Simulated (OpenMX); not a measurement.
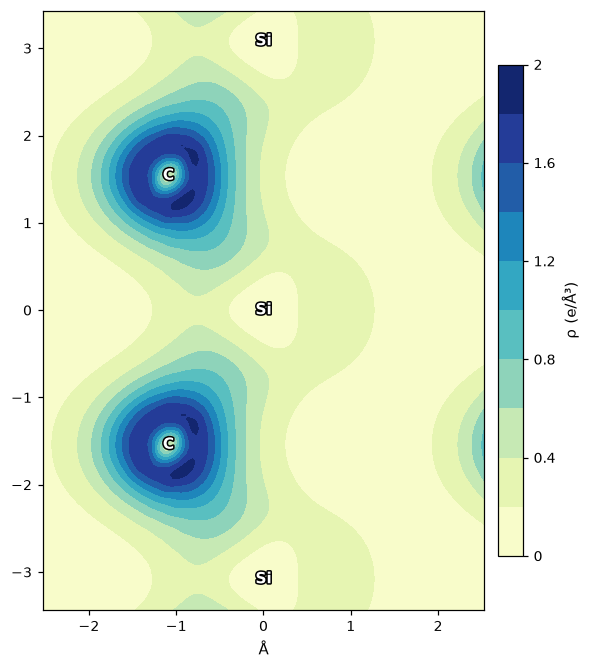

Figure 1: SiC. Valence charge density (pseudo) on the (110) plane of the conventional cell.

Space group F-43m.

Method: Kohn-Sham DFT of a periodic cell, LDA, spin-orbit coupling, OpenMX 2013 LDA set in OpenMX.

The density is the valence pseudo-density of a pseudopotential calculation; it isn't the true density close to the nuclei.

```
CELL_PARAMETERS angstrom
4.35800 0.00000 0.00000
0.00000 0.00000 -4.35800
0.00000 4.35800 0.00000
ATOMIC_POSITIONS crystal
Si 0.50000 0.50000 0.00000
Si 0.00000 0.50000 0.50000
Si 0.00000 0.00000 0.00000
Si 0.50000 0.00000 0.50000
C 0.75000 0.75000 0.25000
C 0.25000 0.75000 0.75000
C 0.25000 0.25000 0.25000
C 0.75000 0.25000 0.75000
```

**What do the fields say about this system?**

Atoms in the plane: Si and C.
Si–C (1.89 Å): ρ is about 0.83 e/Å³ halfway.
Between the atoms the lowest density in this plane is 0.05 e/Å³.

**Does the calculation give a band gap?**

It is gapped, with a Kohn–Sham gap of 1.6 eV on the k-point mesh (the band edges may lie off the mesh, which would make the gap smaller).

The OpenMX run behind this (2 atoms in its input) took 63 s of wall time on one thread of Arm Neoverse V2. The command was `openmx SiC.dat -nt 1 > SiC.std`. The host was shared with other jobs.
